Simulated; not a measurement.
**MoS$_{2}$: single-point calculation**

System: MoS$_{2}$ (P6₃/mmc, 6 atoms in the cell).
Method: DFT, PBEsol, plane waves, PAW, no spin polarisation.

The structure was made by swapping elements on the sites of another compound; it need not be a known phase. Figures and captions count atoms from 1; the log counts them from 0 in places.

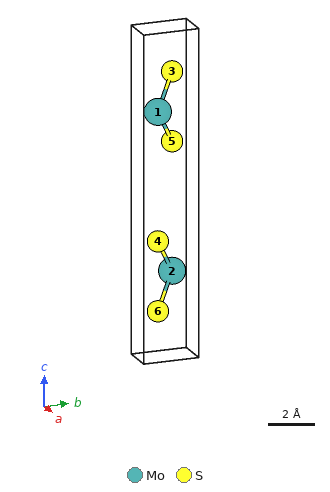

Figure 1. The structure as given in the input (ball-and-stick view of the cell of the calculation, seen slightly off an axis; atoms are numbered from 1 in the order of the input). Near neighbours in the crystal (not all of them lie inside the picture): Mo has 6 S at 2.41 Å; S has 3 Mo at 2.41 Å.

## Input
```yaml
crystal:
  lattice:
    - [3.1851095825, 0.0, 0.0]
    - [-1.5925547913, 2.7583858123, 0.0]
    - [0.0, 0.0, 14.7072245963]
  atoms:
    - { symbol: Mo, position: [0.6666666667, 0.3333333333, 0.75] }
    - { symbol: Mo, position: [0.3333333333, 0.6666666667, 0.25] }
    - { symbol: S, position: [0.3333333333, 0.6666666667, 0.8562402766] }
    - { symbol: S, position: [0.6666666667, 0.3333333333, 0.3562402766] }
    - { symbol: S, position: [0.3333333333, 0.6666666667, 0.6437597234] }
    - { symbol: S, position: [0.6666666667, 0.3333333333, 0.1437597234] }
kpoints:
  mp_grid: { grid: [12, 12, 2] }
hamiltonian:
  xc: pbesol
scf:
  occupations: { method: gaussian, width: 0.02 }
  lower_state_search: standard
output:
  forces: true
  eigenvalues: true
  stress: true
```

Run as:
```bash
dft run input.yaml --threads 1 --pin off --max-ram 2560MiB --backend cpu --events-out ev --progress --plain --runs-dir out
```

## Output
```
Engine: dft, x86_64-unknown-linux-gnu
Pseudopotentials: kind: paw
Pseudopotential: Mo, paw, valence charge 14, recommended cutoff 420 eV (normal), Mo.paw
Pseudopotential: S, paw, valence charge 6, recommended cutoff 420 eV (normal), S.paw
Functional definition: PBEsol
  exchange = pbesol_x
  correlation = pbesol_c
Crystal: 6 atoms, lattice volume = 129.214 Å³
Basis set: ecut = 420 eV, 2545 PW (Γ), exchange–correlation on 48×48×200 points (8 copies of the dense FFT grid, shifted against one another)
Bands: 32, of which v1, the nominal top of the filled ones, is band 26 counted from 1 (25 counted from 0)
Symmetry: 24 space group operations
Space group: P63/mmc (ITA 194), of the structure as read, at distance tolerance 5.1e-5 Å
k-points: 38 of 288
Non-local potential: Mo, projectors of the file, l = 0: 3, l = 1: 2, l = 2: 2, l = 3: 1
Non-local potential: S, projectors of the file, l = 0: 2, l = 1: 2, l = 2: 2
PAW form: soft (Blöchl's): semilocal exchange-correlation on the pseudo side does not see the compensation charge
PAW frozen core: Mo, regenerated for the run's functional, and the local potential with it (the file was generated under x = pbe(κ = 0.804, μ = 0.2195149727645171), c = pbe(β = 0.06672455060314922))
PAW frozen core: S, regenerated for the run's functional, and the local potential with it (the file was generated under x = pbe(κ = 0.804, μ = 0.2195149727645171), c = pbe(β = 0.06672455060314922))
PAW one-centre angular grid: Mo, 590 points (default); XC on 64 Gauss nodes
PAW one-centre angular grid: S, 110 points (default); XC on 64 Gauss nodes
Initial density: superposition of atomic densities (neutral atoms: chi_scale 0, normalization atom), corrected by the library's trained network
Initial wavefunctions: pseudopotential atomic-orbital guess
Functional: x = pbesol(κ = 0.804, μ = 0.12345679012345678), c = pbesol(β = 0.046)
SCF iter   1: F=—  HF=-13340.249559 eV  |F-HF|=—  |Δ(HF+E_count)|=         —  Δρ=6.59e-3  dr2=7.85e-2  ethr=1.77e-3  ⟨swp⟩=8.4  Hψ=6151  notcnv=0
preconditioner: auto → Resta (q_TF=auto, 2.344 Å⁻¹)  ε∞=7.6  [insulator: Δε(μ)=1.386 eV  Ē_g=7.627 eV  σ=0.020 eV  W_gap=1.00  n_scr=28 (ndim 8)  ℏωp=19.6 eV  f_vac=0.180  D(μ)=0.00/eV (n_scr^D=0)  ε∞_Penn≈7.6]
SCF iter   2: F=—  HF=-13340.247135 eV  |F-HF|=—  |Δ(HF+E_count)|=   2.42e-3  Δρ=3.54e-3  dr2=1.03e-2  ethr=1.51e-4  ⟨swp⟩=2.3  Hψ=1865  notcnv=0  defer=65
SCF iter   3: F=—  HF=-13340.248303 eV  |F-HF|=—  |Δ(HF+E_count)|=   1.17e-3  Δρ=1.78e-3  dr2=3.54e-3  ethr=1.97e-5  ⟨swp⟩=2.2  Hψ=1854  notcnv=0  defer=65
SCF iter   4: F=—  HF=-13340.249058 eV  |F-HF|=—  |Δ(HF+E_count)|=   7.55e-4  Δρ=2.74e-4  dr2=1.11e-4  ethr=6.81e-6  ⟨swp⟩=2.0  Hψ=1763  notcnv=0  defer=65
SCF iter   5: F=—  HF=-13340.249094 eV  |F-HF|=—  |Δ(HF+E_count)|=   3.61e-5  Δρ=6.44e-5  dr2=1.55e-5  ethr=2.14e-7  ⟨swp⟩=2.0  Hψ=1810  notcnv=0  defer=65
SCF iter   6: F=—  HF=-13340.249025 eV  |F-HF|=—  |Δ(HF+E_count)|=   6.98e-5  Δρ=2.27e-5  dr2=1.51e-6  ethr=2.97e-8  ⟨swp⟩=2.0  Hψ=1661  notcnv=0  defer=65
SCF iter   7: F=—  HF=-13340.249026 eV  |F-HF|=—  |Δ(HF+E_count)|=   1.60e-6  Δρ=7.51e-6  dr2=1.78e-7  ethr=2.91e-9  ⟨swp⟩=2.0  Hψ=1724  notcnv=0  defer=65
SCF iter   8: F=-13340.249027 eV  HF=-13340.249027 eV  |F-HF|=1.41e-9  |Δ(HF+E_count)|=   3.19e-7  Δρ=1.84e-6  dr2=1.01e-8  ethr=1.92e-10  ⟨swp⟩=9.6  Hψ=5232  notcnv=0
SCF 1 converged in 8 iterations: F = -13340.249027 eV  dr2 = 1.01e-8
  greatest PAW one-centre occupation: 0.999 electrons in one spin orbital (limit 2), on the Mo atom at site 1 (counted from 0), in its partial waves of l = 0
```

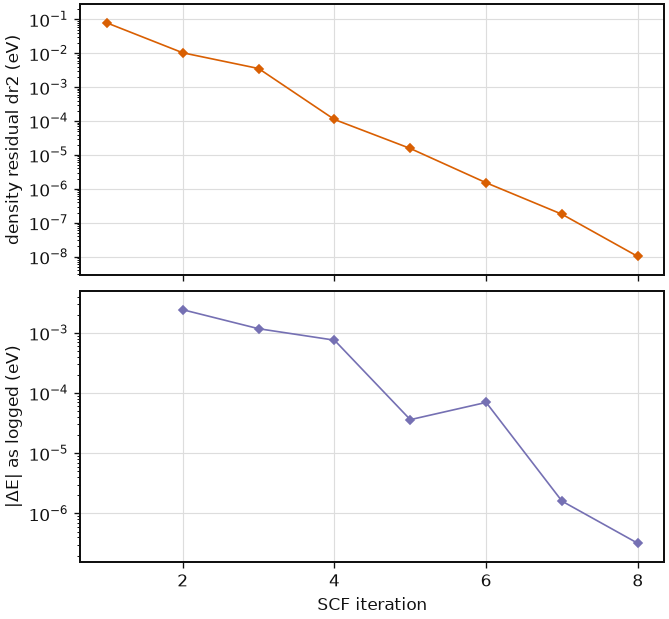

Figure 2. Convergence of the self-consistent field: density residual dr2 and size of the energy change against the SCF iteration. The residual falls at every step.

```
SCF converged after 8 iterations
Free energy (F): -13340.249027 eV
Harris-Foulkes:  -13340.249027 eV  (|F-HF|=1.41e-9)
Internal energy: -13340.249027 eV  (E = F + TS)
E sigma→0 (E₀):  -13340.249027 eV
Fermi energy:    8.332544 eV
--- Per-component energies (eV) ---
  E_band       = -457.238472
  E_kinetic    = 1307.915145
  E_local      = -5740.202927  (includes V_loc(G=0)·N_el)
  E_nonlocal   = 402.453550
  E_hartree    = 2344.041427
  E_xc         = -749.337999
  E_vxc        = -806.423007  (∫ρ·V_xc dr)
  E_paw        = -8623.492945  (= ΣΔE_a)
  E_vpaw       = -309.056655  (= ΣTr[D̂ρ^β])
  E_aug_tail   = 0.000078  (compensation charges beyond the density's cutoff)
  E_ewald      = -2282.291751
  E_core_change = 0.666396  (= ΣΔE_core)
  E_smearing   = -0.000000  (= −TS)
  E_closure    = 0.000000  (closes the sum)
  Σ components = -13340.249027   (vs F -13340.249027, Δ=0.00e0)
--- Forces (eV/Å), atoms counted from 1 ---
  atom   1  Mo    -0.00000000     0.00000000     0.00000000
  atom   2  Mo     0.00000000    -0.00000000     0.00000000
  atom   3  S      0.00000000     0.00000000    -0.35058896
  atom   4  S      0.00000000     0.00000000    -0.35058896
  atom   5  S      0.00000000     0.00000000     0.35058896
  atom   6  S     -0.00000000     0.00000000     0.35058896
  max |Σ_I F_I| component: 6.94e-18 eV/Å
--- Stress (GPa, compression-positive) ---
       -4.117852      -0.000000       0.000000
        0.000000      -4.117852       0.000000
        0.000000       0.000000      -2.940315
  P = ⅓ Tr σ = -3.7253 GPa (-37.253 kbar)
--- Band table (eV; the first three rows and the last of 38) ---
  k-point 0: bands = ["-53.3745", "-53.3745", "-27.5447", "-27.5447", "-27.3306", "-27.3306", "-27.3306", "-27.3306", "-6.6787", "-6.6564", "-5.3679", "-5.3268", "1.6853", "1.8683", "4.7857", "4.7857", "4.7863", "4.7863", "5.3326", "5.8970", "5.8970", "5.8993", "5.8993", "5.9607", "7.1944", "7.6165", "10.1540", "10.1540", "10.1560", "10.1560", "10.4137", "10.4137"]
  k-point 1: bands = ["-53.3745", "-53.3745", "-27.5447", "-27.5447", "-27.3306", "-27.3306", "-27.3306", "-27.3306", "-6.6677", "-6.6677", "-5.3472", "-5.3472", "1.7734", "1.7734", "4.7860", "4.7860", "4.7860", "4.7860", "5.6139", "5.6139", "5.8981", "5.8981", "5.8981", "5.8981", "7.4422", "7.4422", "10.1550", "10.1550", "10.1550", "10.1550", "10.4197", "10.4197"]
  k-point 2: bands = ["-53.3720", "-53.3720", "-27.5397", "-27.5397", "-27.3562", "-27.3562", "-27.3364", "-27.3364", "-6.5756", "-6.5534", "-5.3248", "-5.2851", "1.8031", "1.9853", "4.5549", "4.5561", "4.8931", "4.8941", "4.9705", "5.2751", "5.7333", "5.7360", "6.1181", "6.4114", "7.1722", "7.5257", "10.0020", "10.0313", "10.0943", "10.1959", "10.2950", "10.3095"]
  k-point 37: bands = ["-53.3323", "-53.3323", "-27.6114", "-27.6114", "-27.5682", "-27.5682", "-27.4602", "-27.4602", "-4.5165", "-4.5165", "-4.4348", "-4.4348", "1.9854", "1.9854", "2.7997", "2.7997", "3.3111", "3.3111", "3.8583", "3.8583", "4.5255", "4.5255", "5.2741", "5.2741", "7.3742", "7.3742", "9.0492", "9.0492", "10.4296", "10.4296", "10.9331", "10.9331"]
```

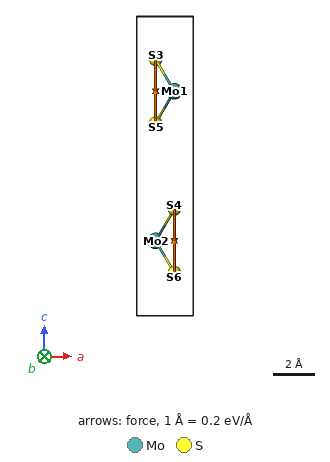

Figure 3. Forces on the atoms as orange arrows (ball-and-stick view of the cell of the calculation, along the b axis; atoms are numbered from 1 in the order of the input). The largest act on all 4 S atoms (0.35 eV/Å). The geometry is not a stationary point of this energy.

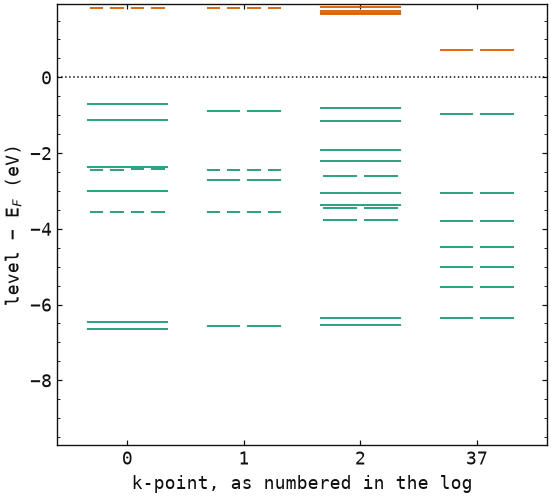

Figure 4. Kohn–Sham levels near the Fermi level (dotted) at the few k-points that the log prints; levels within 0.02 eV of each other stand side by side. Among these points the highest filled and lowest empty levels are 1.43 eV apart, which is the gap on the mesh.

## Key numbers

```csv
quantity,value
outcome,converged
space group (tolerance 0.01 Å),P6₃/mmc (194)
electrons treated,52
free energy,−13340.2490 eV
Fermi energy,8.333 eV
gap on the k-point mesh,1.43 eV
pressure,−3.73 GPa
largest force (length of the vector),0.351 eV/Å
hardware,"1 thread of Intel Xeon (Granite Rapids), 128 GiB of memory available, shared host"
wall time,4.3 s
peak memory,0.45 GiB
```

## Remarks

Settings chosen away from the usual ones: scf.lower_state_search set to standard; hamiltonian.xc set to pbesol (from pbe); basis.ecutwfc removed.
